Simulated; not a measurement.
# Cd_F in CdF2 (Fm-3m), charge +3, part 2 of 3

How does the lattice of CdF2 (Fm-3m) respond to Cd_F at charge +3, and which states lie at the filling edge? The model is a cell of 24 host atoms with 1 F taken out and 1 Cd put in.

Plane-wave PAW DFT, PBE and HSE06; relaxation and single points of a defect supercell at fixed charge in a uniform background.

So far: Set-up; The atoms on their starting sites, PBE.

## (3) Geometry

Level of this step: plane-wave PAW DFT, PBE; relaxation of all atoms of a supercell at fixed charge in a uniform background.

Random displacements of about 0.05 Å break the site symmetry at the start, so that the relaxation can reach a distorted minimum if there is one.

A first try with fixed occupations did not converge (80 cycles in all, 5.8 s). This run has a Fermi–Dirac width of 0.01 eV.

qp3.relax_smeared/input.yaml reads:

```yaml
crystal:
  lattice:
    - [0.0, 2.74061729, 2.74061729]
    - [2.74061729, 0.0, 2.74061729]
    - [2.74061729, 2.74061729, 0.0]
  atoms:
    - { symbol: Cd, position: [0.0, 0.0, 0.0] }
    - { symbol: F, position: [0.25, 0.25, 0.25] }
    - { symbol: F, position: [0.75, 0.75, 0.75] }
  supercell: [2, 2, 2]
  defects: [{ substitution: { at: 2, symbol: Cd } }]
total_charge: 3
basis:
  ecutwfc: 420
  xc_grid: 2
hamiltonian:
  xc: pbe
kpoints:
  mp_grid: { grid: [1, 1, 1] }
scf:
  occupations: { method: fermi_dirac, width: 0.01 }
  max_iter: 80
output:
  forces: true
  charged_corrections:
    epsilon: 2.93
    static_epsilon: 11.01
    defect_position: [0.375, 0.375, 0.375]
relax:
  f_tol: 0.02
  max_steps: 60
  random_displacement: { amplitude: 0.05, seed: 13 }
checkpoint:
  write: "../qp3.relax_smeared.run"
  compress: false
  write_wavefunctions: true
  write_every: 100000
```

Launch:

```
dft run input.yaml --threads 4 --pin off --max-ram 9420MiB --backend cpu --events-out ev --progress --plain --runs-dir out
```

Numbers of over 12 decimals in the logs are rounded to 6 here.

What it wrote:

```text
[...]
Crystal: 24 atoms, lattice volume = 329.356 Å³
Basis set: ecut = 420 eV, 6375 PW (Γ), exchange–correlation on 108×108×108 points (8 copies of the dense FFT grid, shifted against one another)
Bands: 170, of which v1, the nominal top of the filled ones, is band 141 counted from 1 (140 counted from 0)
Symmetry: 1 space group operations
k-points: 1
[...]
SCF iter   1: F=—  HF=-86445.638491 eV  |F-HF|=—  |Δ(HF+E_count)|=         —  Δρ=5.71e-2  dr2=9.28e0  ethr=1.77e-3  ⟨swp⟩=6.0  Hψ=621  notcnv=0  defer=9
[...]
SCF iter  29: F=-86442.221415 eV  HF=-86442.221421 eV  |F-HF|=5.70e-6  |Δ(HF+E_count)|=   3.49e-6  Δρ=4.55e-5  dr2=7.30e-6  ethr=3.55e-9  ⟨swp⟩=2.0  Hψ=455  notcnv=0
SCF 1 converged in 29 iterations: F = -86442.221415 eV  dr2 = 7.30e-6
[...]
relax step   1: F+E_penalty+E_count = -86442.22141538 eV  Δ(F+E_penalty+E_count) = +0.000e0 eV  max|allowed force component| = 3.431e0 eV/Å  Δτ_max = 0.0000 Å  (29 SCF iters, dr2 threshold 1.00e-5 eV, accepted)
[...]
relax step   2: F+E_penalty+E_count = -86445.67516620 eV  Δ(F+E_penalty+E_count) = -3.454e0 eV  max|allowed force component| = 1.439e0 eV/Å  Δτ_max = 0.1938 Å  (8 SCF iters, dr2 threshold 1.00e-4 eV, accepted)
relax step   3: F+E_penalty+E_count = -86447.27933855 eV  Δ(F+E_penalty+E_count) = -1.604e0 eV  max|allowed force component| = 7.438e-1 eV/Å  Δτ_max = 0.1950 Å  (6 SCF iters, dr2 threshold 1.00e-4 eV, accepted)
relax step   4: F+E_penalty+E_count = -86447.68784570 eV  Δ(F+E_penalty+E_count) = -4.085e-1 eV  max|allowed force component| = 7.310e-2 eV/Å  Δτ_max = 0.1997 Å  (6 SCF iters, dr2 threshold 9.73e-5 eV, accepted)
relax step   5: F+E_penalty+E_count = -86447.68604686 eV  Δ(F+E_penalty+E_count) = +1.799e-3 eV  max|allowed force component| = 1.191e-1 eV/Å  Δτ_max = 0.0278 Å  (8 SCF iters, rejected (line search))
[...]
relax step   6: F+E_penalty+E_count = -86447.69060313 eV  Δ(F+E_penalty+E_count) = -2.757e-3 eV  max|allowed force component| = 2.611e-3 eV/Å  Δτ_max = 0.0139 Å  (7 SCF iters, accepted)
NSCF: frozen V_eff on 1 k-points
the band table was solved once a step of the walk had ended and its energy, with any forces and stress, was formed, with the checks that follow a solve (646 applications of the Hamiltonian). They found nothing against the state; [...]
SCF converged after 7 iterations
Free energy (F): -86447.690603 eV
[...]
Internal energy: -86447.690603 eV  (E = F + TS)
E sigma→0 (E₀):  -86447.690603 eV
Fermi energy:    7.687181 eV
[...]
--- Forces (eV/Å), atoms counted from 1 ---
  atom   1  Cd     0.00129068     0.00047456     0.00028732
  atom   2  F      0.00073668     0.00024246     0.00013939
  atom   3  Cd     0.00069852     0.00073035    -0.00054310
  atom   4  Cd    -0.00083532    -0.00001518     0.00180143
  atom   5  F     -0.00082900    -0.00131392     0.00022048
  atom   6  F      0.00026059     0.00075358    -0.00064077
  atom   7  Cd    -0.00261033     0.00142177    -0.00097612
  atom   8  F     -0.00029173     0.00086413    -0.00051079
  atom   9  F     -0.00015551    -0.00055935     0.00009227
  atom  10  Cd    -0.00081635     0.00085537     0.00155263
  atom  11  F      0.00088249     0.00076423     0.00002625
  atom  12  F      0.00075469    -0.00119224    -0.00039270
  atom  13  Cd     0.00015285    -0.00159029    -0.00150842
  atom  14  F      0.00058301     0.00119499     0.00072857
  atom  15  F     -0.00210135    -0.00114405    -0.00049732
  atom  16  Cd     0.00119130    -0.00103085     0.00069026
  atom  17  F      0.00048373    -0.00156234    -0.00076730
  atom  18  F     -0.00040402     0.00191157    -0.00005955
  atom  19  Cd     0.00117275     0.00117050    -0.00163595
  atom  20  F     -0.00063284    -0.00063245     0.00085482
  atom  21  F      0.00109061     0.00058859     0.00149734
  atom  22  Cd    -0.00104330    -0.00183446    -0.00043315
  atom  23  F     -0.00003180     0.00041176     0.00000434
  atom  24  F      0.00047654    -0.00055426     0.00004374
  max |Σ_I F_I| component: 4.55e-5 eV/Å
--- Charged-cell corrections in eV (Makov–Payne, q = +3.000 e, ε = 11.010) ---
[...]
E_corr1          = +2.461472  (monopole, q²α_M/2εL)
  F Makov-Payne    = -86445.229131  (F + E_corr1; no measured alignment; for a localised charge, not one spread in a band: unchecked)
[...]
--- Band table (eV) ---
[...]
--- Relaxed structure (6 steps of the walk, 5 accepted, 0 SCFs on fresh bases) ---
  F+E_penalty+E_count = -86447.69060313 eV   max|allowed force component| = 2.611e-3 eV/Å
  atoms:
    - { symbol: Cd, position: [0.004527, 0.003744, 0.003822] }
    - { symbol: F, position: [0.125046, 0.124928, 0.125502] }
    - { symbol: Cd, position: [0.375146, 0.374830, 0.375456] }
    - { symbol: Cd, position: [0.003602, 0.003501, 0.488937] }
    - { symbol: F, position: [0.164302, 0.163804, 0.587207] }
    - { symbol: F, position: [0.374690, 0.375005, 0.875464] }
    - { symbol: Cd, position: [0.003667, 0.488385, 0.004665] }
    - { symbol: F, position: [0.164252, 0.585876, 0.164380] }
    - { symbol: F, position: [0.374590, 0.875012, 0.375759] }
    - { symbol: Cd, position: [-0.042541, 0.514025, 0.514708] }
    - { symbol: F, position: [0.164026, 0.586020, 0.586082] }
    - { symbol: F, position: [0.375663, 0.874915, 0.875743] }
    - { symbol: Cd, position: [0.488514, 0.003983, 0.004725] }
    - { symbol: F, position: [0.585417, 0.163990, 0.164410] }
    - { symbol: F, position: [0.875440, 0.374483, 0.375726] }
    - { symbol: Cd, position: [0.514398, -0.042795, 0.514687] }
    - { symbol: F, position: [0.586608, 0.163810, 0.586091] }
    - { symbol: F, position: [0.875055, 0.374847, 0.875749] }
    - { symbol: Cd, position: [0.514355, 0.514177, -0.042177] }
    - { symbol: F, position: [0.586289, 0.585471, 0.164886] }
    - { symbol: F, position: [0.875164, 0.875028, 0.374757] }
    - { symbol: Cd, position: [0.514227, 0.514014, 0.514885] }
    - { symbol: F, position: [0.625095, 0.624880, 0.625482] }
    - { symbol: F, position: [0.875193, 0.874764, 0.875533] }
```

It took 9.2 s on 4 threads of Arm Neoverse V2, shared host; peak memory 0.53 GiB; 32 s of CPU time.

Step by step:

```
step  energy less that of the first step (eV)  largest force component (eV/Å)
   1                                   0.0000                          3.4313
   2                                  -3.4538                          1.4387
   3                                  -5.0579                          0.7438
   4                                  -5.4664                          0.0731
   5                                  -5.4646                          0.1191
   6                                  -5.4692                          0.0026
```

Relaxation step 5 was tried and not accepted.

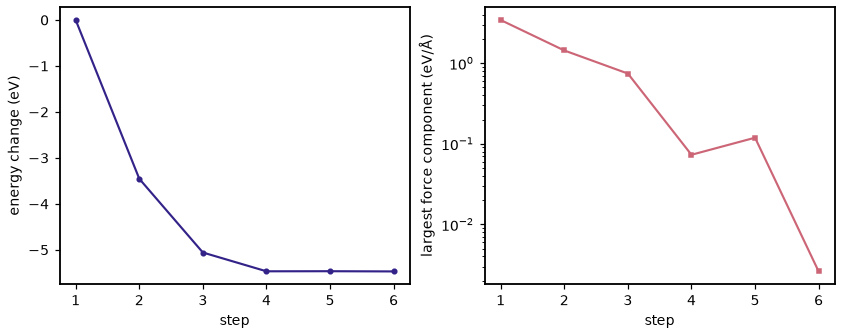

Energy and largest force along the relaxation.

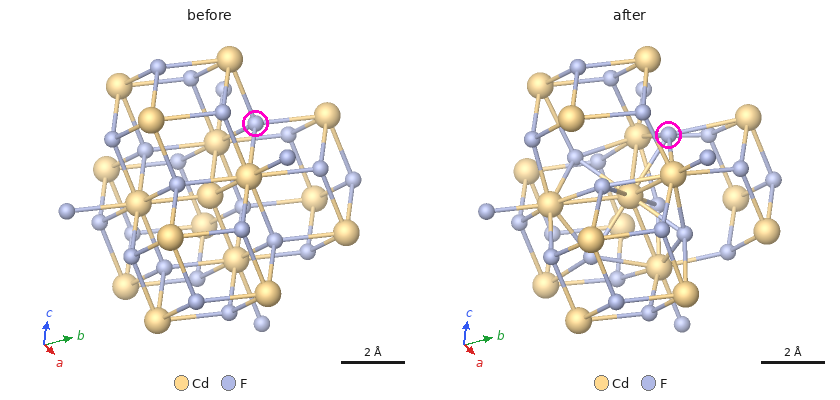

Before and after: the atoms that start within 5 Å of the centre. F11, which moves most, is ringed if it is among them.

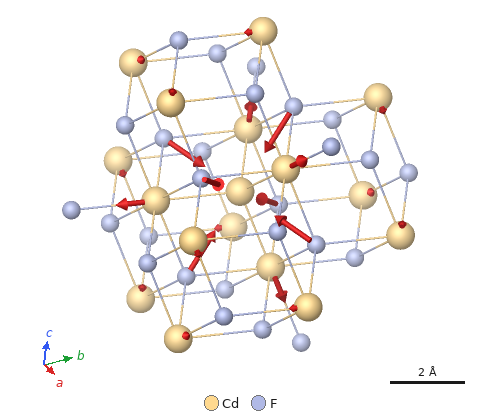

Displacements in the relaxation from the typed sites near the centre, exaggerated, the mean shift taken out; the longest in the cell stands for 0.43 Å.

The atoms that moved most (Å, from the sites as typed, ahead of the random displacement, the mean shift of all atoms taken out):

```
atom      dx      dy      dz  length
 F11  -0.429  -0.003   0.000   0.429
 F20   0.000   0.003  -0.429   0.429
  F5   0.003   0.005   0.428   0.428
 F14   0.428  -0.004  -0.003   0.428
  F8  -0.001   0.428   0.001   0.428
 F17  -0.003  -0.427   0.002   0.427
Cd19  -0.156  -0.156   0.157   0.270
Cd16  -0.156   0.156  -0.156   0.270
```

Final coordinates:

```xyz
24
Lattice="0.0000 5.4812 5.4812 5.4812 0.0000 5.4812 5.4812 5.4812 0.0000" Properties=species:S:1:pos:R:3 pbc="T T T"
Cd    0.0415    0.0458    0.0453
F     1.3727    1.3733    1.3702
Cd    4.1125    4.1142    4.1108
Cd    2.6992    2.6997    0.0389
F     4.1165    4.1192    1.7984
F     6.8541    6.8524    4.1093
Cd    2.7025    0.0457    2.6971
F     4.1123    1.8013    4.1116
F     6.8558    4.1128    6.8494
Cd    5.6387    2.5881    2.5843
F     6.4246    4.1115    4.1112
F     9.5958    6.8592    6.8547
Cd    0.0477    2.7036    2.6995
F     1.8000    4.1100    4.1077
F     4.1121    6.8579    6.8511
Cd    2.5866    5.6407    2.5850
F     4.1104    6.4278    4.1132
F     6.8548    9.5966    6.8510
Cd    2.5871    2.5881    5.6376
F     4.1129    4.1174    6.4227
F     6.8504    6.8511    9.5932
Cd    5.6396    5.6408    5.6360
F     6.8535    6.8547    6.8514
F     9.5938    9.5961    9.5919
```

The largest force component ends at 0.0026 eV/Å, within the tolerance of 0.02 eV/Å. The energy fell by 5.47 eV, counted from the randomly displaced start.

Neighbours of Cd3 at the end:

```
atom  distance (Å)
 F20         2.312
 F11         2.312
  F5         2.312
 F14         2.312
  F8         2.313
 F17         2.314
Cd16         2.643
Cd19         2.643
Cd10         2.644
Cd22         2.644
```

## (4) Levels and charges at this geometry

The energy is taken again at one point at (¼, ¼, ¼), on the same structure. This run also reports how far each state near the gap is spread.

The sampling is now one point at (¼, ¼, ¼).

qp3.quarter/input.yaml reads:

```yaml
crystal:
  checkpoint: "../qp3.relax_smeared.run"
  host: checkpoint
total_charge: 3
basis:
  ecutwfc: 420
  xc_grid: 2
hamiltonian:
  xc: pbe
kpoints:
  mp_grid: { grid: [1, 1, 1], shift: [0.25, 0.25, 0.25] }
scf:
  occupations: { method: fermi_dirac, width: 0.01 }
  max_iter: 80
output:
  forces: true
  charged_corrections:
    epsilon: 2.93
    static_epsilon: 11.01
    defect_position: [0.375, 0.375, 0.375]
  eigenvalues: true
  eigenstates: { localisation: true }
  populations: true
checkpoint:
  read: "../qp3.relax_smeared.run"
  write: "../qp3.quarter.run"
  compress: false
  write_wavefunctions: false
  write_every: 100000
```

What it wrote:

```text
[...]
crystal.checkpoint: the structure is that of <dir>, a `relax` run, at its step 6: its result, under pbe at a charge of 3 e; 24 atoms read, 0 with a starting moment; crystal.structure_sha256 for this input is
[...]
Crystal: 24 atoms, lattice volume = 329.356 Å³
Basis set: ecut = 420 eV, 6375 PW (Γ), exchange–correlation on 108×108×108 points (8 copies of the dense FFT grid, shifted against one another)
Bands: 170, of which v1, the nominal top of the filled ones, is band 141 counted from 1 (140 counted from 0)
Symmetry: 1 space group operations
[...]
k-points: 1
[...]
Stability of the state it starts from, as read at its close in the unpolarized treatment: not read negative (Ritz values of 1 − χ₀K, real part plus size of imaginary part, from 0.99 to 1.6, by its mixing steps under no symmetry)
[...]
atom  14  F     -0.03726965    -0.02108929    -0.02176566
  [... 1 atom left out ...]
  atom  16  Cd    -0.01092777     0.00483231    -0.01166297
  atom  17  F     -0.00906955     0.01006227    -0.01095246
  [... 1 atom left out ...]
  atom  19  Cd    -0.01117229    -0.01122657     0.00426800
  atom  20  F     -0.01052483    -0.01095506     0.01287883
  [... 4 atoms left out ...]
  max |Σ_I F_I| component: 1.97e-5 eV/Å
[...]
E_corr1          = +9.249422  (monopole, q²α_M/2εL)
[...]
--- Band table (eV) ---
[...]
--- Löwdin populations: 24 sites ---
  site symbol       q [e]
     0     Cd     18.3945
     1      F      7.6731
     2     Cd     18.5236
  [... 1 atom left out ...]
     4      F      7.6590
  [... 2 atoms left out ...]
     7      F      7.6590
  [... 1 atom left out ...]
     9     Cd     18.4367
    10      F      7.6626
  [... 2 atoms left out ...]
    13      F      7.6590
  [... 1 atom left out ...]
    15     Cd     18.4368
    16      F      7.6626
  [... 1 atom left out ...]
    18     Cd     18.4368
    19      F      7.6626
  [... 4 atoms left out ...]
  spilling = 0.003844 (of n_electrons = 282.000000)
[key lines of the parts left out:]
SCF converged after 8 iterations
Free energy (F): -86448.212432 eV
Fermi energy:    7.916418 eV
```

Wall time 3.3 s (4 threads); peak memory 0.62 GiB.

Under PBE at one point at (¼, ¼, ¼) the largest force component on this structure is 0.04 eV/Å.

From eigenstates.tsv, first k-point; energies on the run's zero. The participation number counts the atoms that a state is spread over, of 24; bands count from 0.

```
spin  band  energy (eV)  occupation  participation  largest share on  share
both   135        6.240        2.00            7.4                F2   0.32
both   136        6.295        2.00            9.6                F2   0.24
both   137        6.295        2.00            9.6                F2   0.24
both   138        6.498        2.00           11.0               F15   0.15
both   139        6.499        2.00           11.0                F6   0.17
both   140        6.519        2.00            9.1               F21   0.14
both   141        9.312        0.00           20.5               Cd3   0.10
both   142       11.753        0.00           16.8               Cd3   0.14
both   143       12.669        0.00           10.0               Cd1   0.27
both   144       12.965        0.00            9.7              Cd13   0.26
both   145       12.966        0.00            9.7               Cd7   0.24
```

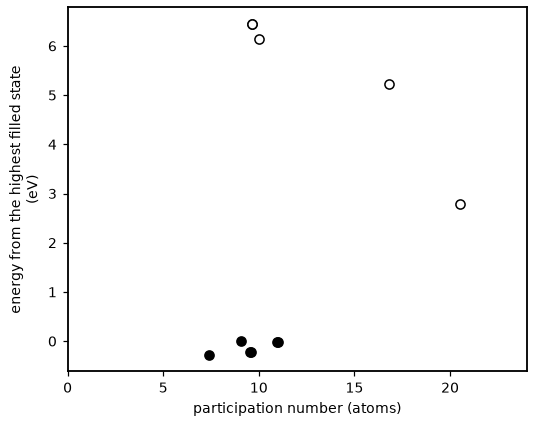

States next to the filling edge at the first k-point: energy against spread. Filled marks are occupied, open marks empty.

Under PBE at one point at (¼, ¼, ¼), the highest filled state is spread over 9 of 24 atoms, and the lowest empty one, 2.79 eV above it, is spread over 21 of 24 atoms.

Valence electrons by atom (Löwdin), nearest atoms first, with the excess over far atoms of the same element, which can also hold differences between inequivalent host sites (the log counts sites from 0):

```
atom  distance from the centre (Å)  electrons  excess
 Cd3                          0.00     18.524   0.127
  F8                          2.31      7.659  -0.018
 F14                          2.31      7.659  -0.018
 F20                          2.31      7.663  -0.015
  F5                          2.31      7.659  -0.018
 F11                          2.31      7.663  -0.015
 F17                          2.32      7.663  -0.015
Cd19                          2.64     18.437   0.040
```

## (5) Single point

The relaxed structure is kept and the sampling changed to a 2×2×2 shifted mesh.

The sampling is now a 2×2×2 shifted mesh.

qp3.mesh/input.yaml reads:

```yaml
crystal:
  checkpoint: "../qp3.relax_smeared.run"
  host: checkpoint
total_charge: 3
basis:
  ecutwfc: 420
  xc_grid: 2
hamiltonian:
  xc: pbe
kpoints:
  mp_grid: { grid: [2, 2, 2], shift: [0.5, 0.5, 0.5] }
scf:
  occupations: { method: fermi_dirac, width: 0.01 }
  max_iter: 80
output:
  forces: true
  charged_corrections:
    epsilon: 2.93
    static_epsilon: 11.01
    defect_position: [0.375, 0.375, 0.375]
  eigenvalues: true
checkpoint:
  read: "../qp3.relax_smeared.run"
  write: "../qp3.mesh.run"
  compress: false
  write_wavefunctions: false
  write_every: 100000
```

What it wrote:

```text
[...]
Crystal: 24 atoms, lattice volume = 329.356 Å³
Basis set: ecut = 420 eV, 6375 PW (Γ), exchange–correlation on 108×108×108 points (8 copies of the dense FFT grid, shifted against one another)
Bands: 170, of which v1, the nominal top of the filled ones, is band 141 counted from 1 (140 counted from 0)
Symmetry: 1 space group operations
[...]
k-points: 4 of 8 (time reversal used)
[...]
SCF iter   9: F=-86448.596407 eV  HF=-86448.596407 eV  |F-HF|=1.54e-8  |Δ(HF+E_count)|=   8.52e-8  Δρ=2.34e-6  dr2=1.66e-8  ethr=3.55e-11  ⟨swp⟩=5.0  Hψ=2242  notcnv=0
SCF 1 converged in 9 iterations: F = -86448.596407 eV  dr2 = 1.66e-8
[...]
SCF converged after 9 iterations
Free energy (F): -86448.596407 eV
[...]
Internal energy: -86448.596407 eV  (E = F + TS)
E sigma→0 (E₀):  -86448.596407 eV
Fermi energy:    7.911608 eV
[...]
--- Forces (eV/Å), atoms counted from 1 ---
  atom   1  Cd    -0.02223718    -0.02360036    -0.02408257
  atom   2  F      0.00048122     0.00012661    -0.00004127
  atom   3  Cd     0.00044930     0.00057510    -0.00074101
  [... 1 atom left out ...]
  atom   5  F     -0.00130379    -0.00224309    -0.01749445
  [... 2 atoms left out ...]
  atom   8  F     -0.00018367    -0.01652538    -0.00099921
  [... 1 atom left out ...]
  atom  10  Cd     0.02746745    -0.02745852    -0.02679947
  atom  11  F      0.01825926     0.00106182    -0.00001868
  [... 2 atoms left out ...]
  atom  14  F     -0.01701529     0.00161518     0.00075241
  [... 1 atom left out ...]
  atom  16  Cd    -0.02711350     0.02716457    -0.02770137
  atom  17  F      0.00049242     0.01535056    -0.00134658
  [... 1 atom left out ...]
  atom  19  Cd    -0.02728512    -0.02721018     0.02647087
  atom  20  F     -0.00121032    -0.00165610     0.01815560
  [... 4 atoms left out ...]
  max |Σ_I F_I| component: 7.47e-7 eV/Å
[...]
E_corr1          = +9.249422  (monopole, q²α_M/2εL)
[...]
--- Band table (eV) ---
[...]
[... further k-points left out ...]
```

Run time: 10 s. Hardware: 4 threads; peak memory 1.3 GiB; 40 s of CPU time.

Under PBE at a 2×2×2 shifted mesh the largest force component on this structure is 0.03 eV/Å. Filled and empty levels lie 2.79 eV apart.

(Continued in part 3 of 3.)

[Logs are printed without paths, hosts, clocks, repeated set-up lines and the standing remarks that a program may print on its own settings, such as how far it seeks lower states.]

[Hosts, paths, dates, database ids (printed as entryN), source tags and the programs' standing remarks are cut or masked in the printed files.]

[A defect's name tells the site on which it was built; relaxed atoms can leave that site.]

[For some hosts the program warned that the k-mesh of the response run may be too coarse for force constants and the static dielectric constant; such warnings are not shown here.]
